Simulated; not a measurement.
**NaGeH (singlet): wave-function methods side by side at distance Ge1–Na2 = 2.892 Å, 6-31G**

Aim: climb from Hartree-Fock through coupled cluster and multireference methods for NaGeH (singlet) at one geometry and basis, and see what each rung misses.

The runs use an electronic-structure code, Gaussian basis; 6-31G, core rule «outside noble gas», up to 19 orbitals frozen.

To be run: UHF; CCSD(T) on RHF; CCSD(T) on UHF; BCCD(T) on RHF; CISD; CCSDT(Q) on RHF; CCSDT(Q) on UHF; CCSDTQ on RHF; CASSCF and MRCISD+Q, 2 electrons in 2 orbitals; CASSCF and NEVPT2, 2 electrons in 2 orbitals; Full CI.

38 further runs of the same task are left out: 23 for a known fault of the program, 14 that didn't finish, 1 set aside as unsound or not needed. Runs told in other sessions of the task aren't counted.

### Step 1. The geometry

The geometry derives from a PBE0/def2-TZVP stationary point (not a proven minimum). One bond is set to the value named and the two fragments are kept rigid. No spin-orbit coupling is included. The filled d shell of Ge may be among the frozen orbitals whatever the setting's name suggests.

3 atoms, charge 0, spin multiplicity 1.

Atoms are counted from 1 here; the program's logs count them from 0.

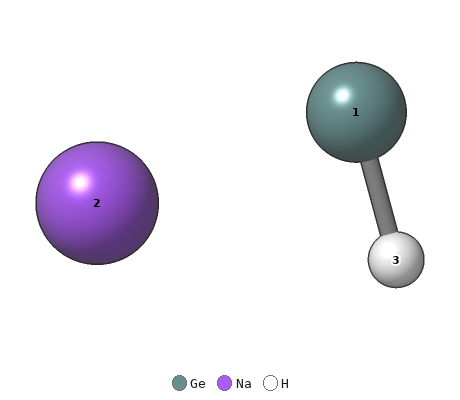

The structure; germanium teal, sodium purple, hydrogen white; atoms are numbered from 1 in the order of the file.

As a file:

| atom | x (Å) | y (Å) | z (Å) |
| --- | --- | --- | --- |
| Ge1 | 0.0000 | -0.0269 | 0.6889 |
| Na2 | 0.0000 | 0.0157 | -2.2028 |
| H3 | 0.0000 | 1.5794 | 0.5948 |

In the tables R marks a restricted determinant and U an unrestricted one; 'pair' is the active space of 2 electrons in 2 orbitals; energies count from the table's Hartree-Fock row.

### Step 2. UHF

The input, in.yaml:

```yaml
crystal:
  periodic: [false, false, false]
  atoms:
    - {symbol: Ge, position_ang: [0.000000, -0.026870, 0.688911]}
    - {symbol: Na, position_ang: [0.000000, 0.015653, -2.202807]}
    - {symbol: H, position_ang: [0.000000, 1.579397, 0.594781]}
basis:
  gaussian: {orbitals: 6-31G}
magnetization: {spin_polarized: true, initial_magnetization: 0}
hamiltonian: {xc: hf}
output: {orbitals: {seedname: orbitals}}
```

Started as:

```bash
> dft run in.yaml --threads 1 --pin off --events-out ev --progress --plain --max-ram 2393MiB
```

Log:

```text
Functional definition: HF
  name "HF"
  cite "Fock, Z. Phys. 61, 126 (1930) doi:10.1007/BF01340294"
  parent pbe
  exchange = exact_x
  correlation = 0
414 factors; integrals over basis functions are off by at most 4.0e-4 eV
mean field evaluation 1: about -60882.5173 eV, gradient 3.1e0 eV
mean field evaluation 2: about -60882.5396 eV, gradient 3.1e0 eV
mean field evaluation 4: about -60882.6700 eV, gradient 2.7e-1 eV
mean field evaluation 8: about -60882.6717 eV, gradient 7.4e-6 eV
mean field evaluation 16: about -60882.6844 eV, gradient 3.8e-1 eV
mean field evaluation 32: about -60882.9554 eV, gradient 6.0e-1 eV
mean field evaluation 64: about -60882.8276 eV, gradient 7.0e-1 eV
mean field evaluation 96: about -60879.9639 eV, gradient 7.7e0 eV
mean field evaluation 128: about -60881.4676 eV, gradient 8.4e0 eV
mean field evaluation 160: about -60882.5823 eV, gradient 4.3e0 eV
mean field evaluation 192: about -60882.6717 eV, gradient 8.8e-5 eV
mean field evaluation 224: about -60878.8877 eV, gradient 8.3e0 eV
mean field evaluation 256: about -60882.6601 eV, gradient 2.0e0 eV
mean field -60882.97864694 eV, -2237.4081973098 hartree, gradient 7.9e-6 eV, S^2 0.825886; 9 other end points of the search recorded, 0 dependent functions left out
reference -60882.97864694 eV, -2237.4081973098 hartree; 22, 22 occupied and 22, 22 virtual orbitals, 414 factors
Total energy: -60882.97864694 eV, -2237.4081973098 hartree
```

It took 2.4 s on 1 thread of INTEL XEON PLATINUM 8581C at 2.10GHz, shared host.

From the report: ⟨S²⟩ of the determinant 0.826 (pure singlet: 0.00). The determinant of HF (⟨S²⟩ 0.83) is far from a pure spin state, so its energy mixes those of several spin states; that is harmless only where they are near-degenerate.

The unrestricted solution breaks the spin symmetry, so the restricted determinant is unstable here.

### Step 3. CCSD(T) on RHF

in.yaml, as its differences from that of step 2:

```diff
@@ -8,4 +8,3 @@
   gaussian: {orbitals: 6-31G}
-magnetization: {spin_polarized: true, initial_magnetization: 0}
-hamiltonian: {xc: hf}
-output: {orbitals: {seedname: orbitals}}
+magnetization: {spin_polarized: false}
+correlation: {method: ccsd_t, electrons: outside_noble_gas}
```

Same command.

Log, shortened:

```text
Functional definition: HF
  name "HF"
  cite "Fock, Z. Phys. 61, 126 (1930) doi:10.1007/BF01340294"
  parent pbe
[...]
414 factors; integrals over basis functions are off by at most 4.0e-4 eV
[...]
mean field -60882.67171467 eV, -2237.3969177569 hartree, gradient 8.5e-6 eV, S^2 0.000000; 6 other end points of the search recorded, 0 dependent functions left out; unrestricted orbitals would lower it
determinant -60882.67171467 eV, -2237.3969177569 hartree, with singles and doubles -60884.49883124 eV, -2237.4640630526 hartree
determinant -60881.12028186 eV, -2237.3399036530 hartree, with singles and doubles -60882.74874799 eV, -2237.3997486792 hartree
19 core orbitals not correlated: weight in the atoms' cores, before any rotation towards them, 0.999 or more for the frozen orbitals, at most 0.000 for the correlated occupied ones
reference -60882.67171467 eV, -2237.3969177569 hartree; 3, 3 occupied and 22, 22 virtual orbitals, 414 factors
second order -1.29197867 eV of doubles, -0.00000000 eV of singles
cycle   1  -1.82491389 eV  change   -7.3e-2 eV  update   1.7e-2
[...]
cycle  11  -1.83316348 eV  change    1.3e-6 eV  update   5.6e-6
perturbative correction -0.04031157 eV, -0.0014814227 hartree
Total energy: -60884.54518971 eV, -2237.4657666950 hartree
```

Run time: 1.3 s. Hardware: 1 thread of INTEL XEON PLATINUM 8581C at 2.10GHz, shared host.

From the report: correlation -1.8735 eV; T1 0.041; largest double amplitude 0.12.

### Step 4. CCSD(T) on UHF

in.yaml, as its differences from that of step 3:

```diff
@@ -8,3 +8,3 @@
   gaussian: {orbitals: 6-31G}
-magnetization: {spin_polarized: false}
+magnetization: {spin_polarized: true, initial_magnetization: 0}
 correlation: {method: ccsd_t, electrons: outside_noble_gas}
```

The command is unchanged.

Log, shortened:

```text
Functional definition: HF
  name "HF"
  cite "Fock, Z. Phys. 61, 126 (1930) doi:10.1007/BF01340294"
  parent pbe
[...]
414 factors; integrals over basis functions are off by at most 4.0e-4 eV
[...]
mean field -60882.97864694 eV, -2237.4081973098 hartree, gradient 1.7e-6 eV, S^2 0.825886; 29 other end points of the search recorded, 0 dependent functions left out
determinant -60882.97864694 eV, -2237.4081973098 hartree, with singles and doubles -60884.54682061 eV, -2237.4658266295 hartree
determinant -60882.86055161 eV, -2237.4038573864 hartree, with singles and doubles -60884.38270410 eV, -2237.4597954587 hartree
determinant -60881.15436319 eV, -2237.3411561186 hartree, with singles and doubles -60882.90098930 eV, -2237.4053434441 hartree
determinant -60880.96699653 eV, -2237.3342705210 hartree, with singles and doubles -60882.49092341 eV, -2237.3902738007 hartree
[...]
determinant -60882.69520021 eV, -2237.3977808347 hartree, with singles and doubles -60884.49449349 eV, -2237.4639036430 hartree
determinant -60882.67171467 eV, -2237.3969177569 hartree, with singles and doubles -60884.50211662 eV, -2237.4641837879 hartree
determinant -60881.12028186 eV, -2237.3399036530 hartree, with singles and doubles -60882.77971753 eV, -2237.4008867890 hartree
19 core orbitals not correlated: weight in the atoms' cores, before any rotation towards them, 0.999 or more for the frozen orbitals, at most 0.000 for the correlated occupied ones
reference -60882.97864694 eV, -2237.4081973098 hartree; 3, 3 occupied and 22, 22 virtual orbitals, 414 factors
second order -1.08554274 eV of doubles, -0.00000000 eV of singles
cycle   1  -1.58577212 eV  change   -5.0e-7 eV  update   2.9e-6
perturbative correction -0.04699845 eV, -0.0017271611 hartree
WARN: the results are in doubt because among natural orbitals full CI differs from the method by +0.104 eV
Total energy: -60884.61141751 eV, -2237.4682005215 hartree
In doubt: among natural orbitals full CI differs from the method by +0.104 eV
```

It took 13 s on 1 thread of INTEL XEON PLATINUM 8581C at 2.10GHz, shared host.

From the report: ⟨S²⟩ of the determinant 0.826 (pure singlet: 0.00); correlation -1.6328 eV; T1 0.036; largest double amplitude 0.10. The determinant of CCSD(T) (⟨S²⟩ 0.83) is far from a pure spin state, so its energy mixes those of several spin states; high orders of coupled cluster remove much of that, low ones don't. Mind the lines of doubt at the end of the log.

### Step 5. BCCD(T) on RHF

in.yaml, as its differences from that of step 4:

```diff
@@ -8,3 +8,3 @@
   gaussian: {orbitals: 6-31G}
-magnetization: {spin_polarized: true, initial_magnetization: 0}
-correlation: {method: ccsd_t, electrons: outside_noble_gas}
+magnetization: {spin_polarized: false}
+correlation: {method: bccd_t, electrons: outside_noble_gas}
```

Same command.

Log, shortened:

```text
Functional definition: HF
  name "HF"
  cite "Fock, Z. Phys. 61, 126 (1930) doi:10.1007/BF01340294"
  parent pbe
[...]
414 factors; integrals over basis functions are off by at most 4.0e-4 eV
[...]
mean field -60882.67171467 eV, -2237.3969177569 hartree, gradient 8.5e-6 eV, S^2 0.000000; 6 other end points of the search recorded, 0 dependent functions left out; unrestricted orbitals would lower it
determinant -60882.67171467 eV, -2237.3969177569 hartree, with singles and doubles -60884.49883124 eV, -2237.4640630526 hartree
determinant -60881.12028186 eV, -2237.3399036530 hartree, with singles and doubles -60882.74874799 eV, -2237.3997486792 hartree
19 core orbitals not correlated: weight in the atoms' cores, before any rotation towards them, 0.999 or more for the frozen orbitals, at most 0.000 for the correlated occupied ones
reference -60882.67171467 eV, -2237.3969177569 hartree; 3, 3 occupied and 22, 22 virtual orbitals, 414 factors
second order -1.29197867 eV of doubles, -0.00000000 eV of singles
cycle   1  -1.83030700 eV  change   -7.8e-2 eV  update   2.4e-2
[...]
cycle  11  -1.83243440 eV  change   -3.7e-6 eV  update   5.1e-6
perturbative correction -0.03905623 eV, -0.0014352900 hartree
Total energy: -60884.54320530 eV, -2237.4656937692 hartree
```

Run time: 1.4 s. Hardware: 1 thread of INTEL XEON PLATINUM 8581C at 2.10GHz, shared host.

From the report: correlation -1.8715 eV; largest double amplitude 0.13.

### Step 6. CISD

in.yaml, as its differences from that of step 5:

```diff
@@ -8,3 +8,2 @@
   gaussian: {orbitals: 6-31G}
-magnetization: {spin_polarized: false}
-correlation: {method: bccd_t, electrons: outside_noble_gas}
+correlation: {active_space: {ras: {orbitals: [3, 0, 22], electrons: 6, max_holes: 2, max_particles: 2}, fixed_orbitals: true}}
```

The command is unchanged.

Log:

```text
Functional definition: HF
  name "HF"
  cite "Fock, Z. Phys. 61, 126 (1930) doi:10.1007/BF01340294"
  parent pbe
  exchange = exact_x
  correlation = 0
414 factors; integrals over basis functions are off by at most 4.0e-4 eV
mean field evaluation 1: about -60882.5173 eV, gradient 4.3e0 eV
mean field evaluation 2: about -60882.5396 eV, gradient 4.4e0 eV
mean field evaluation 4: about -60882.6700 eV, gradient 3.9e-1 eV
mean field evaluation 8: about -60882.6717 eV, gradient 1.1e-3 eV
mean field evaluation 16: about -60881.1143 eV, gradient 4.1e-1 eV
mean field evaluation 32: about -60881.2412 eV, gradient 9.2e-1 eV
mean field -60882.67171467 eV, -2237.3969177569 hartree, gradient 8.5e-6 eV, S^2 0.000000; 6 other end points of the search recorded, 0 dependent functions left out
reference -60882.67171467 eV, -2237.3969177569 hartree; 22, 22 occupied and 22, 22 virtual orbitals, 414 factors
state -60884.40681517 eV, -2237.4606815243 hartree
Total energy: -60884.40681517 eV, -2237.4606815243 hartree
```

Run time: 1.2 s. Hardware: 1 thread of INTEL XEON PLATINUM 8581C at 2.10GHz, shared host.

From the report: 3,535 determinants.

### Step 7. CCSDT(Q) on RHF

in.yaml, as its differences from that of step 6:

```diff
@@ -8,2 +8,3 @@
   gaussian: {orbitals: 6-31G}
-correlation: {active_space: {ras: {orbitals: [3, 0, 22], electrons: 6, max_holes: 2, max_particles: 2}, fixed_orbitals: true}}
+magnetization: {spin_polarized: false}
+correlation: {method: ccsdt_q, electrons: outside_noble_gas}
```

The command is unchanged.

Log, shortened:

```text
Functional definition: HF
  name "HF"
  cite "Fock, Z. Phys. 61, 126 (1930) doi:10.1007/BF01340294"
  parent pbe
[...]
733 factors; integrals over basis functions are off by at most 1.2e-7 eV
[...]
mean field -60882.67189897 eV, -2237.3969245300 hartree, gradient 9.4e-6 eV, S^2 0.000000; 6 other end points of the search recorded, 0 dependent functions left out; unrestricted orbitals would lower it
[...]
determinant -60882.67189897 eV, -2237.3969245300 hartree, with singles and doubles -60884.49909319 eV, -2237.4640726789 hartree
determinant -60881.12047086 eV, -2237.3399105987 hartree, with singles and doubles -60882.74907999 eV, -2237.3997608802 hartree
19 core orbitals not correlated: weight in the atoms' cores, before any rotation towards them, 0.999 or more for the frozen orbitals, at most 0.000 for the correlated occupied ones
reference -60882.67189897 eV, -2237.3969245300 hartree; 3, 3 occupied and 22, 22 virtual orbitals, 733 factors
second order -1.29205945 eV of doubles, -0.00000000 eV of singles
cycle   1  -1.59851301 eV  change   -3.1e-1 eV  update   8.3e-2
[...]
cycle  20  -1.88267029 eV  change   -4.4e-7 eV  update   2.7e-7
perturbative correction -0.00469514 eV, -0.0001725434 hartree
Total energy: -60884.55926441 eV, -2237.4662839304 hartree
```

It took 2 s on 1 thread of INTEL XEON PLATINUM 8581C at 2.10GHz, shared host.

From the report: correlation -1.8874 eV; T1 0.042; largest double amplitude 0.13.

(Continued in part 2 of 2.)

Hardware used for the timed runs behind this: one thread of Intel Xeon Platinum 8581C. The machines were shared with other jobs. The program was a development build.
